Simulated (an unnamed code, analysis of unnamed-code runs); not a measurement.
**AlN (P6_3mc): the host for defect calculations**

Aim: the runs on the perfect crystal AlN (P6_3mc) that a defect calculation needs first.

Main program and level: unnamed code; plane-wave PAW DFT, PBE; relaxation of the host's cell and atoms; PAW set soft_1, in the first sound run; inputs show where later runs differ.

### Step 1. The structure

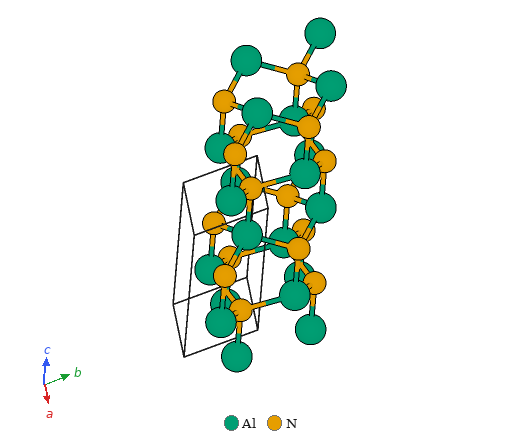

Start, viewed from a free direction; aluminium teal, nitrogen orange. 2×2×2 cells are drawn. Some periodic images of atoms are drawn too.

### Step 2. Host cell relaxation

Cell and atoms are relaxed together, until forces and stress fall under their thresholds.

Contents of cell/input.yaml:

```yaml
crystal:
  lattice:
    - [3.1285881, 0.0, 0.0]
    - [-1.5642941, 2.7094368, 0.0]
    - [0.0, 0.0, 5.016955]
  atoms:
    - { symbol: Al, position: [0.66666667, 0.33333333, 0.499287] }
    - { symbol: Al, position: [0.33333333, 0.66666667, 0.999287] }
    - { symbol: "N", position: [0.66666667, 0.33333333, 0.880713] }
    - { symbol: "N", position: [0.33333333, 0.66666667, 0.380713] }
basis:
  ecutwfc: 420
  xc_grid: 2
hamiltonian:
  xc: pbe
  pseudopotentials: { kind: paw, paw: { folder: soft_1 } }
kpoints:
  mp_grid: { grid: [10, 10, 6] }
scf:
  occupations: { method: fixed }
  max_iter: 100
relax:
  f_tol: 0.005
  max_steps: 60
  cell: {}
output:
  forces: true
  stress: true
checkpoint:
  write: "../cell.run"
  compress: false
  write_wavefunctions: false
  write_every: 100000
```

Started as:

```bash
$ dft run input.yaml --threads 4 --pin off --max-ram 7536MiB --backend cpu --events-out ev --progress --plain --runs-dir out
```

Numbers of over 12 decimals in the logs are rounded to 6 here.

The program printed:

```text
[... repeated set-up lines and file paths are left out, and long positions are rounded to six places ...]
Engine: dft, aarch64-unknown-linux-gnu
Pseudopotentials: kind: paw
Pseudopotential: Al, paw, valence charge 3, recommended cutoff 420 eV (normal), soft_1/Al.paw
Pseudopotential: N, paw, valence charge 5, recommended cutoff 420 eV (normal), soft_1/N.paw
Functional definition: PBE
  parameter kappa = 0.804
  parameter beta = 0.066725
  exchange = pbe_x(kappa = kappa, mu = beta*pi^2/3)
  correlation = pbe_c(beta = beta)
Crystal: 4 atoms, lattice volume = 42.527 Å³
Basis set: ecut = 420 eV, 833 PW (Γ), exchange–correlation on 48×48×72 points (8 copies of the dense FFT grid, shifted against one another)
Bands: 12, of which v1, the nominal top of the filled ones, is band 8 counted from 1 (7 counted from 0)
Symmetry: 12 space group operations
Space group: P63mc (ITA 186), of the structure as read, at distance tolerance 3.5e-5 Å
k-points: 56 of 600 (time reversal used)
Non-local potential: Al, projectors of the file, l = 0: 2, l = 1: 2, l = 2: 1
Non-local potential: N, projectors of the file, l = 0: 2, l = 1: 2, l = 2: 1
PAW form: soft (Blöchl's): semilocal exchange-correlation on the pseudo side does not see the compensation charge
PAW one-centre angular grid: Al, 110 points (default); XC on 64 Gauss nodes
PAW one-centre angular grid: N, 110 points (default); XC on 64 Gauss nodes
Initial density: superposition of atomic densities (chi_scale 0.1, normalization cell, long waves kept (reshape's long-wave potential 0.00 eV rms))
Initial wavefunctions: pseudopotential atomic-orbital guess
Functional: x = pbe(κ = 0.804, μ = 0.219515), c = pbe(β = 0.066725)
SCF iter   1: F=—  HF=-1851.340518 eV  |F-HF|=—  |Δ(HF+E_count)|=         —  Δρ=1.36e-1  dr2=9.68e0  ethr=3.10e-3  ⟨swp⟩=4.7  Hψ=3572  notcnv=0  defer=22
preconditioner: auto → none  [insulator: Δε(μ)=5.285 eV  Ē_g=14.103 eV  n_scr=2 (ndim 8)  ℏωp=22.8 eV  f_vac=0.000  ε∞_Penn≈3.6]
SCF iter   2: F=—  HF=-1848.951730 eV  |F-HF|=—  |Δ(HF+E_count)|=    2.39e0  Δρ=7.68e-2  dr2=1.51e0  ethr=3.10e-3  ⟨swp⟩=3.2  Hψ=2054  notcnv=0  defer=106
SCF iter   3: F=—  HF=-1848.531098 eV  |F-HF|=—  |Δ(HF+E_count)|=   4.21e-1  Δρ=2.31e-2  dr2=1.16e-1  ethr=3.10e-3  ⟨swp⟩=2.2  Hψ=1589  notcnv=0  defer=103
SCF iter   4: F=—  HF=-1848.519450 eV  |F-HF|=—  |Δ(HF+E_count)|=   1.16e-2  Δρ=1.39e-3  dr2=4.10e-4  ethr=7.27e-4  ⟨swp⟩=2.0  Hψ=816  notcnv=0  defer=112
SCF iter   5: F=—  HF=-1848.519306 eV  |F-HF|=—  |Δ(HF+E_count)|=   1.44e-4  Δρ=3.80e-4  dr2=1.53e-5  ethr=2.56e-6  ⟨swp⟩=2.1  Hψ=1075  notcnv=0  defer=112
SCF iter   6: F=—  HF=-1848.519290 eV  |F-HF|=—  |Δ(HF+E_count)|=   1.58e-5  Δρ=2.76e-5  dr2=2.07e-7  ethr=9.58e-8  ⟨swp⟩=2.0  Hψ=1115  notcnv=0  defer=2
SCF iter   7: F=-1848.519290 eV  HF=-1848.519290 eV  |F-HF|=1.14e-9  |Δ(HF+E_count)|=   8.16e-8  Δρ=3.55e-6  dr2=3.11e-9  ethr=6.25e-10  ⟨swp⟩=4.0  Hψ=2126  notcnv=0
SCF 1 converged in 7 iterations: F = -1848.519290 eV  dr2 = 3.11e-9
  greatest PAW one-centre occupation: 0.788 electrons in one spin orbital (limit 2), on the N atom at site 3 (counted from 0), in its partial waves of l = 0
relax step   1: F+E_penalty+E_count = -1848.51929032 eV  Δ(F+E_penalty+E_count) = +0.000e0 eV  max|allowed force component| = 3.955e-3 eV/Å  Δτ_max = 0.0000 Å  P = +0.167 GPa  Ω = 42.527 Å³  (7 SCF iters, dr2 threshold 1.00e-7 eV, accepted)
[... the SCF cycles and remarks between the steps are left out from here to the last step ...]
relax step   2: F+E_penalty+E_count = -1848.51927826 eV  Δ(F+E_penalty+E_count) = +1.206e-5 eV  max|allowed force component| = 2.694e-3 eV/Å  Δτ_max = 0.0002 Å  P = +0.081 GPa  Ω = 42.545 Å³  energy of the carried Pulay correction = -2.893e-5 eV  (3 SCF iters, dr2 threshold 8.52e-8 eV, accepted)
relax step   3: F+E_penalty+E_count = -1848.51925485 eV  Δ(F+E_penalty+E_count) = +2.341e-5 eV  max|allowed force component| = 5.397e-4 eV/Å  Δτ_max = 0.0001 Å  P = -0.002 GPa  Ω = 42.563 Å³  energy of the carried Pulay correction = -5.727e-5 eV  (4 SCF iters, dr2 threshold 1.82e-8 eV, accepted)
Initial wavefunctions: pseudopotential atomic-orbital guess (no wavefunctions were taken with the density)
iter 1 solved again at ethr=9.82e-9 eV; its pass at ethr=3.10e-3 eV (dr2=1.57e-6 eV) is discarded
SCF iter   1: F=—  HF=-1848.519343 eV  |F-HF|=—  |Δ(HF+E_count)|=         —  Δρ=8.01e-6  dr2=1.04e-8  ethr=9.82e-9  ⟨swp⟩=3.1  Hψ=5673  notcnv=0  defer=112
SCF iter   2: F=—  HF=-1848.519320 eV  |F-HF|=—  |Δ(HF+E_count)|=   2.31e-5  Δρ=4.13e-6  dr2=3.33e-9  ethr=6.53e-11  ⟨swp⟩=3.1  Hψ=1331  notcnv=0  defer=112
SCF iter   3: F=—  HF=-1848.519320 eV  |F-HF|=—  |Δ(HF+E_count)|=  3.21e-10  Δρ=2.64e-6  dr2=1.19e-9  ethr=2.08e-11  ⟨swp⟩=1.0  Hψ=672  notcnv=0  defer=112
SCF iter   4: F=—  HF=-1848.519320 eV  |F-HF|=—  |Δ(HF+E_count)|=  7.45e-10  Δρ=9.74e-7  dr2=2.54e-10  ethr=7.43e-12  ⟨swp⟩=2.0  Hψ=1110  notcnv=0  defer=112
SCF iter   5: F=-1848.519320 eV  HF=-1848.519320 eV  |F-HF|=2.96e-12  |Δ(HF+E_count)|=  1.89e-11  Δρ=1.44e-7  dr2=6.44e-12  ethr=1.00e-12  ⟨swp⟩=3.0  Hψ=2462  notcnv=0
SCF 4 converged in 5 iterations: F = -1848.519320 eV  dr2 = 6.44e-12
relax step   4: F+E_penalty+E_count = -1848.51932032 eV  Δ(F+E_penalty+E_count) = -6.547e-5 eV  max|allowed force component| = 5.511e-4 eV/Å  Δτ_max = 0.0000 Å  P = +0.001 GPa  Ω = 42.563 Å³  stress off target by 3.18e-3 GPa  SCF on the basis re-selected at this cell (its energy is not comparable with the rows above)  (5 SCF iters)
basis re-selected at this cell: Δ(F+E_penalty+E_count) = -6.547e-5 eV, ΔP = +0.003 GPa vs the last step (what re-selecting the basis moved, of the pressure what is left beyond the Pulay correction that the steps carried, after the strain that the cell walked [...]
SCF converged after 5 iterations
Free energy (F): -1848.519320 eV
Harris-Foulkes:  -1848.519320 eV  (|F-HF|=2.96e-12)
Internal energy: -1848.519320 eV  (E = F + TS)
E sigma→0 (E₀):  -1848.519320 eV
Fermi energy:    6.940179 eV
--- Per-component energies (eV) ---
  E_band       = 27.817569
  E_kinetic    = 311.848211
  E_local      = -424.286288  (includes V_loc(G=0)·N_el)
  E_nonlocal   = 88.822501
  E_hartree    = 156.411289
  E_xc         = -197.684180
  E_vxc        = -213.436508  (∫ρ·V_xc dr)
  E_paw        = -1195.499879  (= ΣΔE_a)
  E_vpaw       = -47.954671  (= ΣTr[D̂ρ^β])
  E_aug_tail   = 0.001714  (compensation charges beyond the density's cutoff)
  E_ewald      = -588.132688
  E_smearing   = -0.000000  (= −TS)
  E_closure    = -0.000000  (closes the sum)
  Σ components = -1848.519320   (vs F -1848.519320, Δ=0.00e0)
--- Forces (eV/Å), atoms counted from 1 ---
  atom   1  Al     0.00000000     0.00000000    -0.00055191
  atom   2  Al    -0.00000000     0.00000000    -0.00055191
  atom   3  N      0.00000000     0.00000000     0.00055023
  atom   4  N     -0.00000000    -0.00000000     0.00055023
  max |Σ_I F_I| component: 3.36e-6 eV/Å
--- Stress (GPa, compression-positive) ---
       -0.000455      -0.000000      -0.000000
       -0.000000      -0.000455      -0.000000
       -0.000000      -0.000000       0.003175
  P = ⅓ Tr σ = 0.0008 GPa (0.008 kbar)
--- Relaxed structure (3 steps of the walk, 3 accepted, 1 SCFs on fresh bases) ---
  F+E_penalty+E_count = -1848.51932032 eV   max|allowed force component| = 5.511e-4 eV/Å   (the final SCF, on the basis selected at the relaxed cell)
  cell:  # Å, volume = 42.5629 Å³
    - [3.129757, 2.8878298454078277e-8, 0]
    - [-1.564879, 2.710449, 0]
    - [0, 0, 5.017403]
  atoms:
    - { symbol: Al, position: [0.666667, 0.333333, 0.499235] }
    - { symbol: Al, position: [0.333333, 0.666667, 0.999235] }
    - { symbol: N, position: [0.666667, 0.333333, 0.880765] }
    - { symbol: N, position: [0.333333, 0.666667, 0.380765] }
```

Wall time 2.9 s (4 threads of Arm Neoverse V1, shared host); peak memory 0.33 GiB.

Little changed from the start: no atom moved by 0.005 Å and no cell edge by 0.1 %.

Numbers from this step:

```yaml
pressure: 7.55e-4 GPa
```

### Step 3. Primitive cell on a dense mesh

A dense mesh gives the host's converged energy, against which the supercell's sampling is tested.

This step: plane-wave PAW DFT, PBE; single point of the host's primitive cell on a dense mesh; PAW set soft_1 (unnamed code).

Contents of dense/input.yaml:

```yaml
crystal:
  lattice:
    - [3.1297569577, 2.89e-08, 0.0]
    - [-1.5648785039, 2.7104490186, 0.0]
    - [0.0, 0.0, 5.0174033049]
  atoms:
    - { symbol: Al, position: [0.6666666667, 0.3333333333, 0.4992353736] }
    - { symbol: Al, position: [0.3333333333, 0.6666666667, 0.9992353736] }
    - { symbol: "N", position: [0.6666666667, 0.3333333333, 0.8807646264] }
    - { symbol: "N", position: [0.3333333333, 0.6666666667, 0.3807646264] }
basis:
  ecutwfc: 420
  xc_grid: 2
hamiltonian:
  xc: pbe
  pseudopotentials: { kind: paw, paw: { folder: soft_1 } }
kpoints:
  mp_grid: { grid: [10, 10, 6] }
scf:
  occupations: { method: fermi_dirac, width: 0.01 }
  max_iter: 80
```

The program printed:

```text
[...]
Crystal: 4 atoms, lattice volume = 42.563 Å³
Basis set: ecut = 420 eV, 833 PW (Γ), exchange–correlation on 48×48×72 points (8 copies of the dense FFT grid, shifted against one another)
Bands: 12, of which v1, the nominal top of the filled ones, is band 8 counted from 1 (7 counted from 0)
Symmetry: 12 space group operations
[...]
k-points: 56 of 600 (time reversal used)
[...]
SCF iter   1: F=—  HF=-1851.336758 eV  |F-HF|=—  |Δ(HF+E_count)|=         —  Δρ=1.36e-1  dr2=9.67e0  ethr=3.10e-3  ⟨swp⟩=5.6  Hψ=4159  notcnv=0
[...]
SCF iter   6: F=-1848.519320 eV  HF=-1848.519320 eV  |F-HF|=2.33e-8  |Δ(HF+E_count)|=   5.67e-7  Δρ=8.84e-6  dr2=2.82e-8  ethr=6.25e-10  ⟨swp⟩=2.1  Hψ=1352  notcnv=0
SCF 1 converged in 6 iterations: F = -1848.519320 eV  dr2 = 2.82e-8
[...]
SCF converged after 6 iterations
Free energy (F): -1848.519320 eV
[...]
Internal energy: -1848.519320 eV  (E = F + TS)
E sigma→0 (E₀):  -1848.519320 eV
Fermi energy:    8.959405 eV
[...]
```

Wall time 0.66 s (4 threads); peak memory 0.31 GiB.

In the SCF lines HF is the Harris–Foulkes energy and dr2 the Hartree energy of the density residual, in eV; the loop may stop once dr2 is under the threshold and the program's other checks hold. Hψ counts applications of the Hamiltonian.

### Step 4. Self-consistent run

This step: plane-wave PAW DFT, PBE; single point of the defect-free supercell, a test of its k-points; PAW set soft_1 (unnamed code).

System of this step: AlN (P6_3mc). The cell holds 72 atoms: 36 Al and 36 N. Cell: a = 9.389 Å, b = 9.389 Å, c = 10.035 Å, α = 90.0°, β = 90.0°, γ = 120.0°.

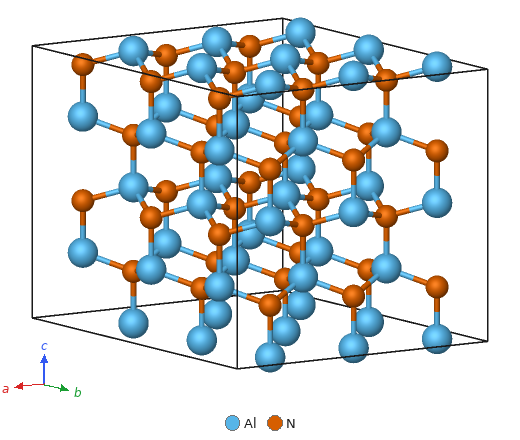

The cell of this step (aluminium blue, nitrogen orange). Some periodic images of atoms are drawn too.

Contents of pristine.sampling/input.yaml:

```yaml
crystal:
  lattice:
    - [9.3892708731, 8.66e-08, 0.0]
    - [-4.6946355116, 8.1313470558, 0.0]
    - [0.0, 0.0, 10.0348066097]
  atoms:
    - { symbol: Al, position: [0.2222222222, 0.1111111111, 0.2496176868] }
    - { symbol: Al, position: [0.1111111111, 0.2222222222, 0.4996176868] }
    - { symbol: "N", position: [0.2222222222, 0.1111111111, 0.4403823132] }
    - { symbol: "N", position: [0.1111111111, 0.2222222222, 0.1903823132] }
    - { symbol: Al, position: [0.2222222222, 0.1111111111, 0.7496176868] }
    - { symbol: Al, position: [0.1111111111, 0.2222222222, 0.9996176868] }
    - { symbol: "N", position: [0.2222222222, 0.1111111111, 0.9403823132] }
    - { symbol: "N", position: [0.1111111111, 0.2222222222, 0.6903823132] }
    - { symbol: Al, position: [0.2222222222, 0.4444444444, 0.2496176868] }
    - { symbol: Al, position: [0.1111111111, 0.5555555556, 0.4996176868] }
    - { symbol: "N", position: [0.2222222222, 0.4444444444, 0.4403823132] }
    - { symbol: "N", position: [0.1111111111, 0.5555555556, 0.1903823132] }
    - { symbol: Al, position: [0.2222222222, 0.4444444444, 0.7496176868] }
    - { symbol: Al, position: [0.1111111111, 0.5555555556, 0.9996176868] }
    - { symbol: "N", position: [0.2222222222, 0.4444444444, 0.9403823132] }
    - { symbol: "N", position: [0.1111111111, 0.5555555556, 0.6903823132] }
    - { symbol: Al, position: [0.2222222222, 0.7777777778, 0.2496176868] }
    - { symbol: Al, position: [0.1111111111, 0.8888888889, 0.4996176868] }
    - { symbol: "N", position: [0.2222222222, 0.7777777778, 0.4403823132] }
    - { symbol: "N", position: [0.1111111111, 0.8888888889, 0.1903823132] }
    - { symbol: Al, position: [0.2222222222, 0.7777777778, 0.7496176868] }
    - { symbol: Al, position: [0.1111111111, 0.8888888889, 0.9996176868] }
    - { symbol: "N", position: [0.2222222222, 0.7777777778, 0.9403823132] }
    - { symbol: "N", position: [0.1111111111, 0.8888888889, 0.6903823132] }
    - { symbol: Al, position: [0.5555555556, 0.1111111111, 0.2496176868] }
    - { symbol: Al, position: [0.4444444444, 0.2222222222, 0.4996176868] }
    - { symbol: "N", position: [0.5555555556, 0.1111111111, 0.4403823132] }
    - { symbol: "N", position: [0.4444444444, 0.2222222222, 0.1903823132] }
    - { symbol: Al, position: [0.5555555556, 0.1111111111, 0.7496176868] }
    - { symbol: Al, position: [0.4444444444, 0.2222222222, 0.9996176868] }
    - { symbol: "N", position: [0.5555555556, 0.1111111111, 0.9403823132] }
    - { symbol: "N", position: [0.4444444444, 0.2222222222, 0.6903823132] }
    - { symbol: Al, position: [0.5555555556, 0.4444444444, 0.2496176868] }
    - { symbol: Al, position: [0.4444444444, 0.5555555556, 0.4996176868] }
    - { symbol: "N", position: [0.5555555556, 0.4444444444, 0.4403823132] }
    - { symbol: "N", position: [0.4444444444, 0.5555555556, 0.1903823132] }
    - { symbol: Al, position: [0.5555555556, 0.4444444444, 0.7496176868] }
    - { symbol: Al, position: [0.4444444444, 0.5555555556, 0.9996176868] }
    - { symbol: "N", position: [0.5555555556, 0.4444444444, 0.9403823132] }
    - { symbol: "N", position: [0.4444444444, 0.5555555556, 0.6903823132] }
    - { symbol: Al, position: [0.5555555556, 0.7777777778, 0.2496176868] }
    - { symbol: Al, position: [0.4444444444, 0.8888888889, 0.4996176868] }
    - { symbol: "N", position: [0.5555555556, 0.7777777778, 0.4403823132] }
    - { symbol: "N", position: [0.4444444444, 0.8888888889, 0.1903823132] }
    - { symbol: Al, position: [0.5555555556, 0.7777777778, 0.7496176868] }
    - { symbol: Al, position: [0.4444444444, 0.8888888889, 0.9996176868] }
    - { symbol: "N", position: [0.5555555556, 0.7777777778, 0.9403823132] }
    - { symbol: "N", position: [0.4444444444, 0.8888888889, 0.6903823132] }
    - { symbol: Al, position: [0.8888888889, 0.1111111111, 0.2496176868] }
    - { symbol: Al, position: [0.7777777778, 0.2222222222, 0.4996176868] }
    - { symbol: "N", position: [0.8888888889, 0.1111111111, 0.4403823132] }
    - { symbol: "N", position: [0.7777777778, 0.2222222222, 0.1903823132] }
    - { symbol: Al, position: [0.8888888889, 0.1111111111, 0.7496176868] }
    - { symbol: Al, position: [0.7777777778, 0.2222222222, 0.9996176868] }
    - { symbol: "N", position: [0.8888888889, 0.1111111111, 0.9403823132] }
    - { symbol: "N", position: [0.7777777778, 0.2222222222, 0.6903823132] }
    - { symbol: Al, position: [0.8888888889, 0.4444444444, 0.2496176868] }
    - { symbol: Al, position: [0.7777777778, 0.5555555556, 0.4996176868] }
    - { symbol: "N", position: [0.8888888889, 0.4444444444, 0.4403823132] }
    - { symbol: "N", position: [0.7777777778, 0.5555555556, 0.1903823132] }
    - { symbol: Al, position: [0.8888888889, 0.4444444444, 0.7496176868] }
    - { symbol: Al, position: [0.7777777778, 0.5555555556, 0.9996176868] }
    - { symbol: "N", position: [0.8888888889, 0.4444444444, 0.9403823132] }
    - { symbol: "N", position: [0.7777777778, 0.5555555556, 0.6903823132] }
    - { symbol: Al, position: [0.8888888889, 0.7777777778, 0.2496176868] }
    - { symbol: Al, position: [0.7777777778, 0.8888888889, 0.4996176868] }
    - { symbol: "N", position: [0.8888888889, 0.7777777778, 0.4403823132] }
    - { symbol: "N", position: [0.7777777778, 0.8888888889, 0.1903823132] }
    - { symbol: Al, position: [0.8888888889, 0.7777777778, 0.7496176868] }
    - { symbol: Al, position: [0.7777777778, 0.8888888889, 0.9996176868] }
    - { symbol: "N", position: [0.8888888889, 0.7777777778, 0.9403823132] }
    - { symbol: "N", position: [0.7777777778, 0.8888888889, 0.6903823132] }
basis:
  ecutwfc: 420
  xc_grid: 2
hamiltonian:
  xc: pbe
  pseudopotentials: { kind: paw, paw: { folder: soft_1 } }
kpoints:
  mp_grid: { grid: [1, 1, 1] }
scf:
  occupations: { method: fermi_dirac, width: 0.01 }
  max_iter: 80
```

The program printed:

```text
[...]
Crystal: 72 atoms, lattice volume = 766.132 Å³
Basis set: ecut = 420 eV, 14913 PW (Γ), exchange–correlation on 128×128×144 points (8 copies of the dense FFT grid, shifted against one another)
Bands: 216, of which v1, the nominal top of the filled ones, is band 144 counted from 1 (143 counted from 0)
Symmetry: 216 space group operations
[...]
k-points: 1
[...]
SCF iter   1: F=—  HF=-33322.571585 eV  |F-HF|=—  |Δ(HF+E_count)|=         —  Δρ=1.38e-1  dr2=1.79e2  ethr=3.10e-3  ⟨swp⟩=6.0  Hψ=952  notcnv=0
[...]
SCF iter   5: F=—  HF=-33270.029862 eV  |F-HF|=—  |Δ(HF+E_count)|=   1.84e-2  Δρ=2.89e-4  dr2=6.51e-4  ethr=6.03e-6  ⟨swp⟩=2.0  Hψ=298  notcnv=0  defer=17
automatic band count: iteration 5 solves 166 bands in place of 216: the levels show a gap, and the empty bands left out lie too high to hold charge; the band table lists the bands solved (type scf.n_extra_bands for more)
SCF iter   6: F=—  HF=-33270.030156 eV  |F-HF|=—  |Δ(HF+E_count)|=   2.94e-4  Δρ=4.83e-5  dr2=1.53e-5  ethr=2.26e-7  ⟨swp⟩=2.0  Hψ=295  notcnv=0  defer=17
SCF iter   7: F=-33270.030171 eV  HF=-33270.030171 eV  |F-HF|=1.13e-7  |Δ(HF+E_count)|=   1.52e-5  Δρ=5.06e-6  dr2=1.49e-7  ethr=2.66e-10  ⟨swp⟩=3.0  Hψ=457  notcnv=0
SCF 1 converged in 7 iterations: F = -33270.030171 eV  dr2 = 1.49e-7
[...]
SCF converged after 7 iterations
Free energy (F): -33270.030171 eV
[...]
Internal energy: -33270.030171 eV  (E = F + TS)
E sigma→0 (E₀):  -33270.030171 eV
Fermi energy:    9.005687 eV
[...]
```

The job ended after 2.5 s (4 threads; peak memory 0.78 GiB).

This step gave:

```yaml
energy_over_dense_mesh: 0.04608 eV/atom
```

(Part 1 of 3 ends here.)

[Logs are printed without paths, hosts, clocks, repeated set-up lines and the standing remarks that a program may print on its own settings, such as how far it seeks lower states.]

[Hosts, paths, dates, database ids (printed as entryN), source tags and the programs' standing remarks are cut or masked in the printed files.]

[Runs of the host that timed out are not shown.]

[For some hosts the program warned that the k-mesh of the response run may be too coarse for force constants and the static dielectric constant; such warnings are not always shown.]
